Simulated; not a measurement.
**Single-point calculation of CuSn$_{5}$**

- system: CuSn$_{5}$ (P-3m1, 12 atoms in the cell)
- method: DFT PBE, scalar-relativistic, plane waves, PAW, no spin polarisation

The structure was made by a generator, so it may or may not be a known phase.

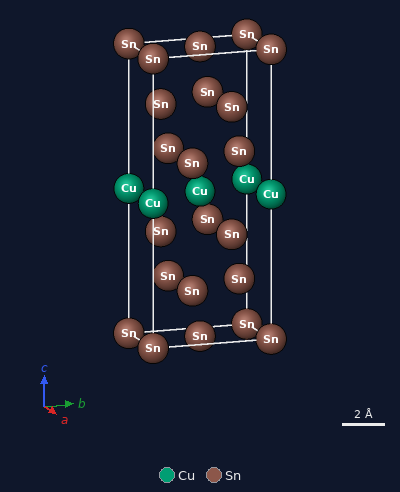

The structure (spheres-only view of the cell of the calculation, seen slightly off an axis). An atom can appear more than once, as a periodic image.

Summary

```tsv
quantity	value
outcome	converged
space group (tolerance 0.01 Å)	P-3m1 (164)
electrons treated	178
free energy	−73491.1944 eV
Fermi energy	10.877 eV
gap on the k-point mesh	none (metallic)
pressure	0.27 GPa
largest force (length of the vector)	0.036 eV/Å
hardware	1 thread of Arm Neoverse V2, 256 GiB of memory available, shared host
wall time	45 s
peak memory	0.86 GiB
```

Input file
```yaml
crystal:
  lattice:
    - [1.7495976796, -3.0303920739, 0.0]
    - [-5.2487930389, -3.030392074, 0.0]
    - [0.0, 0.0, -14.3725699822]
  atoms:
    - { symbol: Cu, position: [0.0, 1.0, 0.5] }
    - { symbol: Cu, position: [0.5, 0.5, 0.5] }
    - { symbol: Sn, position: [1.0, 0.6666666667, 0.3721034165] }
    - { symbol: Sn, position: [0.5, 0.1666666667, 0.3721034165] }
    - { symbol: Sn, position: [0.5, 0.8333333333, 0.6278965835] }
    - { symbol: Sn, position: [1.0, 0.3333333333, 0.6278965835] }
    - { symbol: Sn, position: [1.0, 0.6666666667, 0.8121219902] }
    - { symbol: Sn, position: [0.5, 0.1666666667, 0.8121219902] }
    - { symbol: Sn, position: [0.0, 1.0, 1.0] }
    - { symbol: Sn, position: [0.5, 0.5, 1.0] }
    - { symbol: Sn, position: [0.5, 0.8333333333, 0.1878780098] }
    - { symbol: Sn, position: [1.0, 0.3333333333, 0.1878780098] }
basis:
  ecutwfc: 420
kpoints:
  mp_grid: { grid: [6, 4, 2] }
hamiltonian:
  xc: pbe
scf:
  occupations: { method: gaussian, width: 0.2 }
  lower_state_search: "off"
output:
  forces: true
  stress: true
  eigenvalues: true
```

Command:
```bash
dft run input.yaml --threads 1 --pin off --max-ram 2560MiB --backend cpu --events-out ev --progress --plain --runs-dir out
```

What the program printed
```
Engine: dft, aarch64-unknown-linux-gnu
Pseudopotentials: kind: paw
Pseudopotential: Cu, paw, valence charge 19, recommended cutoff 420 eV (normal), Cu.paw
Pseudopotential: Sn, paw, valence charge 14, recommended cutoff 420 eV (normal), Sn.paw
Functional definition: PBE
  parameter kappa = 0.804
  parameter beta = 0.06672455060314922
  exchange = pbe_x(kappa = kappa, mu = beta*pi^2/3)
  correlation = pbe_c(beta = beta)
Crystal: 12 atoms, lattice volume = 304.812 Å³
Basis set: ecut = 420 eV, 5967 PW (Γ), exchange–correlation on 48×90×200 points (8 copies of the dense FFT grid, shifted against one another)
Bands: 107, of which v1, the nominal top of the filled ones, is band 89 counted from 1 (88 counted from 0)
Symmetry: 8 space group operations
Space group: P-3m1 (ITA 164), of the structure as read, at distance tolerance 6.7e-5 Å
k-points: 24 of 48
Non-local potential: Cu, projectors of the file, l = 0: 3, l = 1: 2, l = 2: 3, l = 3: 1
Non-local potential: Sn, projectors of the file, l = 0: 2, l = 1: 2, l = 2: 2, l = 3: 2
PAW form: soft (Blöchl's): semilocal exchange-correlation on the pseudo side does not see the compensation charge
PAW one-centre angular grid: Cu, 590 points (default); XC on 64 Gauss nodes
PAW one-centre angular grid: Sn, 590 points (default); XC on 64 Gauss nodes
Initial density: superposition of atomic densities (neutral atoms: chi_scale 0, normalization atom), corrected by the library's trained network
Initial wavefunctions: pseudopotential atomic-orbital guess
Functional: x = pbe(κ = 0.804, μ = 0.2195149727645171), c = pbe(β = 0.06672455060314922)
SCF iter   1: F=—  HF=-73491.195686 eV  |F-HF|=—  |Δ(HF+E_count)|=         —  Δρ=1.20e-3  dr2=1.99e-2  ethr=1.77e-3  ⟨swp⟩=7.3  Hψ=10252  notcnv=0
preconditioner: auto → Kerker (q_TF=auto, 2.494 Å⁻¹)  [metal: Δε(μ)=0.047 eV  Ē_g=17.482 eV  σ=0.200 eV  W_gap=0.13  n_scr=88 (ndim 8)  ℏωp=27.1 eV  f_vac=0.000  D(μ)=6.97/eV (n_scr^D=36)]
SCF iter   2: F=—  HF=-73491.195667 eV  |F-HF|=—  |Δ(HF+E_count)|=   1.88e-5  Δρ=8.48e-4  dr2=1.36e-2  ethr=1.12e-5  ⟨swp⟩=2.0  Hψ=3465  notcnv=0
SCF iter   3: F=—  HF=-73491.194567 eV  |F-HF|=—  |Δ(HF+E_count)|=   1.10e-3  Δρ=6.21e-4  dr2=9.60e-4  ethr=7.64e-6  ⟨swp⟩=2.0  Hψ=2828  notcnv=0
SCF iter   4: F=—  HF=-73491.194478 eV  |F-HF|=—  |Δ(HF+E_count)|=   8.86e-5  Δρ=2.03e-4  dr2=8.99e-5  ethr=5.40e-7  ⟨swp⟩=2.0  Hψ=4476  notcnv=0
SCF iter   5: F=—  HF=-73491.194360 eV  |F-HF|=—  |Δ(HF+E_count)|=   1.18e-4  Δρ=6.92e-5  dr2=1.66e-5  ethr=5.05e-8  ⟨swp⟩=2.0  Hψ=4489  notcnv=0
SCF iter   6: F=—  HF=-73491.194362 eV  |F-HF|=—  |Δ(HF+E_count)|=   1.69e-6  Δρ=2.12e-5  dr2=2.10e-6  ethr=9.32e-9  ⟨swp⟩=2.0  Hψ=2779  notcnv=0
SCF iter   7: F=—  HF=-73491.194362 eV  |F-HF|=—  |Δ(HF+E_count)|=   8.36e-8  Δρ=8.37e-6  dr2=3.20e-7  ethr=1.18e-9  ⟨swp⟩=3.0  Hψ=4735  notcnv=0
SCF iter   8: F=-73491.194362 eV  HF=-73491.194362 eV  |F-HF|=3.88e-8  |Δ(HF+E_count)|=   1.24e-8  Δρ=1.71e-6  dr2=3.23e-8  ethr=5.62e-11  ⟨swp⟩=9.9  Hψ=11009  notcnv=0
SCF 1 converged in 8 iterations: F = -73491.194362 eV  dr2 = 3.23e-8
  greatest PAW one-centre occupation: 1.000 electrons in one spin orbital (limit 2), on the Cu atom at site 1 (counted from 0), in its partial waves of l = 0
SCF converged after 8 iterations
Free energy (F): -73491.194362 eV
Harris-Foulkes:  -73491.194362 eV  (|F-HF|=3.88e-8)
Internal energy: -73491.055708 eV  (E = F + TS)
E sigma→0 (E₀):  -73491.125035 eV
Entropy (-TS):   -0.138654 eV (-11.555 meV/atom)
Fermi energy:    10.877019 eV
--- Per-component energies (eV) ---
  E_band       = -1757.193067
  E_kinetic    = 2458.111151
  E_local      = -23834.091785  (includes V_loc(G=0)·N_el)
  E_nonlocal   = 458.009841
  E_hartree    = 12397.263447
  E_xc         = -4005.432594
  E_vxc        = -1190.827976  (∫ρ·V_xc dr)
  E_paw        = -44679.724582  (= ΣΔE_a)
  E_vpaw       = -4442.910872  (= ΣTr[D̂ρ^β])
  E_aug_tail   = 0.000544  (compensation charges beyond the density's cutoff)
  E_ewald      = -16285.191728
  E_smearing   = -0.138654  (= −TS)
  E_closure    = -0.000000  (closes the sum)
  Σ components = -73491.194362   (vs F -73491.194362, Δ=0.00e0)
--- Forces (eV/Å), atoms counted from 1 ---
  atom   1  Cu     0.00000000     0.00000000     0.00000000
  atom   2  Cu     0.00000000     0.00000000     0.00000000
  atom   3  Sn    -0.00897088    -0.00517934     0.03442500
  atom   4  Sn    -0.00897088    -0.00517934     0.03442500
  atom   5  Sn     0.00897088     0.00517934    -0.03442500
  atom   6  Sn     0.00897088     0.00517934    -0.03442500
  atom   7  Sn    -0.00274744    -0.00158623     0.00137519
  atom   8  Sn    -0.00274744    -0.00158623     0.00137519
  atom   9  Sn     0.00000000     0.00000000     0.00000000
  atom  10  Sn     0.00000000     0.00000000     0.00000000
  atom  11  Sn     0.00274744     0.00158623    -0.00137519
  atom  12  Sn     0.00274744     0.00158623    -0.00137519
  max |Σ_I F_I| component: 1.04e-17 eV/Å
--- Stress (GPa, compression-positive) ---
       -0.081523      -0.282159       0.324568
       -0.282159       0.244286       0.187389
        0.324568       0.187389       0.635526
  P = ⅓ Tr σ = 0.2661 GPa (2.661 kbar)
--- Band table (eV; the first three rows and the last of 24) ---
  k-point 0: bands = ["-102.0444", "-102.0443", "-59.4820", "-59.4819", "-59.3955", "-59.3951", "-59.3928", "-59.3916", "-10.7099", "-10.6700", "-10.6608", "-10.6600", "-10.6580", "-10.6550", "-10.6479", "-10.6442", "-10.6387", "-10.6382", "-10.6345", "-10.6190", "-10.6172", "-10.6166", "-10.6113", "-10.6110", "-10.6086", "-10.6062", "-10.6009", "-10.6002", "-10.5992", "-10.5989", "-10.5933", "-10.5820", "-10.5778", "-10.5778", "-10.5741", "-10.5624", "-10.5585", "-10.5541", "-10.5476", "-10.5464", "-10.5451", "-10.5402", "-10.5364", "-10.5353", "-10.5138", "-10.5133", "-10.5063", "-10.4940", "-10.4912", "-10.4899", "-10.4898", "-10.4878", "-10.4869", "-10.4814", "-10.4812", "-10.4797", "-10.4713", "-10.4626", "0.0594", "0.7063", "0.9045", "2.7744", "3.3167", "3.8541", "3.9348", "4.0810", "4.6928", "5.1123", "6.4098", "6.4816", "6.8804", "7.3550", "7.4734", "7.6030", "7.6483", "7.6511", "7.7568", "7.8236", "7.8335", "7.8336", "8.0737", "8.1041", "8.1426", "8.5361", "8.7749", "11.0911", "11.9765", "11.9943", "12.2343", "12.3376", "12.4881", "13.1922", "13.2283", "13.2422", "15.3436", "15.4638", "15.5662", "15.7891", "15.7926", "16.0211", "16.1132", "16.1157", "16.3178", "16.3200", "16.5759", "16.5910", "17.0369"]
  k-point 1: bands = ["-102.0444", "-102.0443", "-59.4820", "-59.4819", "-59.3955", "-59.3951", "-59.3928", "-59.3916", "-10.7098", "-10.6699", "-10.6617", "-10.6600", "-10.6580", "-10.6550", "-10.6481", "-10.6435", "-10.6385", "-10.6380", "-10.6338", "-10.6195", "-10.6176", "-10.6170", "-10.6113", "-10.6110", "-10.6081", "-10.6059", "-10.6012", "-10.6006", "-10.5989", "-10.5986", "-10.5921", "-10.5825", "-10.5777", "-10.5776", "-10.5750", "-10.5624", "-10.5600", "-10.5541", "-10.5483", "-10.5479", "-10.5468", "-10.5391", "-10.5332", "-10.5325", "-10.5136", "-10.5134", "-10.5083", "-10.4949", "-10.4946", "-10.4915", "-10.4901", "-10.4840", "-10.4833", "-10.4830", "-10.4807", "-10.4805", "-10.4674", "-10.4661", "0.2396", "0.2478", "1.5588", "1.9451", "3.8640", "3.9197", "4.0709", "4.1542", "4.4626", "5.4391", "5.9472", "6.1161", "6.8705", "6.9310", "7.5145", "7.6030", "7.6221", "7.6483", "7.6511", "7.6872", "7.8335", "7.8336", "8.1041", "8.4010", "8.7991", "9.3660", "9.5345", "10.1712", "10.3159", "10.9472", "12.5035", "12.6417", "13.3617", "13.4922", "14.1963", "14.2510", "14.2987", "15.2307", "15.8396", "15.8433", "15.9501", "15.9582", "15.9607", "16.1878", "16.2181", "16.3006", "16.3741", "16.5734", "16.5746"]
  k-point 2: bands = ["-102.0443", "-102.0443", "-59.4820", "-59.4820", "-59.3954", "-59.3952", "-59.3926", "-59.3917", "-10.7024", "-10.6664", "-10.6654", "-10.6517", "-10.6508", "-10.6503", "-10.6450", "-10.6429", "-10.6423", "-10.6330", "-10.6281", "-10.6210", "-10.6151", "-10.6145", "-10.6089", "-10.6080", "-10.6051", "-10.6020", "-10.5943", "-10.5923", "-10.5909", "-10.5903", "-10.5864", "-10.5765", "-10.5754", "-10.5735", "-10.5678", "-10.5656", "-10.5584", "-10.5549", "-10.5516", "-10.5475", "-10.5436", "-10.5426", "-10.5359", "-10.5332", "-10.5283", "-10.5259", "-10.5123", "-10.5015", "-10.4972", "-10.4971", "-10.4955", "-10.4926", "-10.4917", "-10.4916", "-10.4849", "-10.4825", "-10.4799", "-10.4731", "0.3221", "0.9645", "1.1673", "2.3877", "2.9486", "3.0118", "3.2020", "3.5707", "4.5894", "5.3371", "6.9736", "7.0454", "7.2351", "7.4066", "7.5203", "7.6238", "7.6676", "7.7492", "7.8422", "7.8976", "8.0061", "8.0438", "8.0893", "8.2301", "8.6692", "9.6387", "10.0682", "10.4123", "10.7600", "12.3855", "12.6436", "13.1573", "13.4757", "13.5435", "13.5595", "13.6349", "13.8681", "13.9618", "14.4454", "14.8059", "14.8936", "15.2121", "15.4228", "15.5837", "15.7684", "15.8401", "16.1554", "16.2777", "16.5759"]
  k-point 23: bands = ["-102.0443", "-102.0443", "-59.4819", "-59.4819", "-59.3962", "-59.3962", "-59.3921", "-59.3921", "-10.7113", "-10.7113", "-10.6680", "-10.6680", "-10.6624", "-10.6624", "-10.6474", "-10.6474", "-10.6443", "-10.6443", "-10.6331", "-10.6331", "-10.6193", "-10.6193", "-10.6091", "-10.6091", "-10.6064", "-10.6064", "-10.5910", "-10.5910", "-10.5806", "-10.5806", "-10.5735", "-10.5735", "-10.5604", "-10.5604", "-10.5475", "-10.5475", "-10.5395", "-10.5395", "-10.5146", "-10.5146", "-10.5143", "-10.5143", "-10.5088", "-10.5088", "-10.4911", "-10.4911", "-10.4905", "-10.4905", "-10.4845", "-10.4845", "-10.4818", "-10.4818", "-10.4787", "-10.4787", "-10.4672", "-10.4672", "-10.4659", "-10.4659", "3.8645", "3.8645", "3.9201", "3.9201", "4.1546", "4.1546", "4.4634", "4.4634", "5.4388", "5.4388", "6.1151", "6.1151", "6.8697", "6.8697", "6.9292", "6.9292", "7.5151", "7.5151", "7.6057", "7.6057", "7.6873", "7.6873", "8.1034", "8.1034", "8.3988", "8.3988", "8.7993", "8.7993", "9.3650", "9.3650", "10.1700", "10.1700", "10.9464", "10.9464", "12.5044", "12.5044", "12.6430", "12.6430", "13.3614", "13.3614", "13.4911", "13.4911", "14.1971", "14.1971", "14.2506", "14.2506", "14.3000", "14.3000", "15.9505"]
```

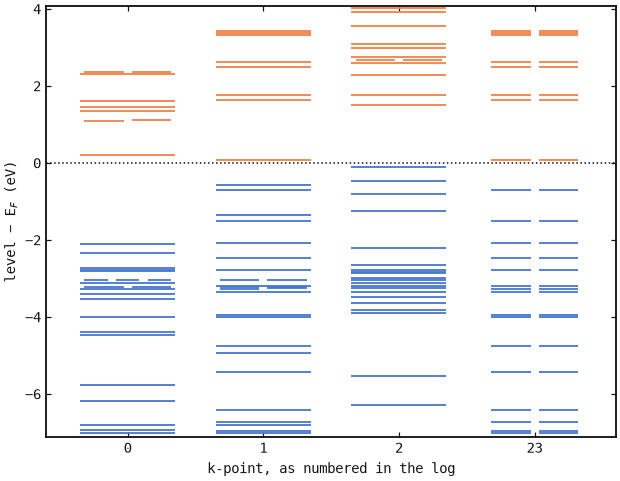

Kohn–Sham levels near the Fermi level (dotted) at the few k-points that the log prints; levels within 0.02 eV of each other stand side by side. The system is metallic on the full mesh.
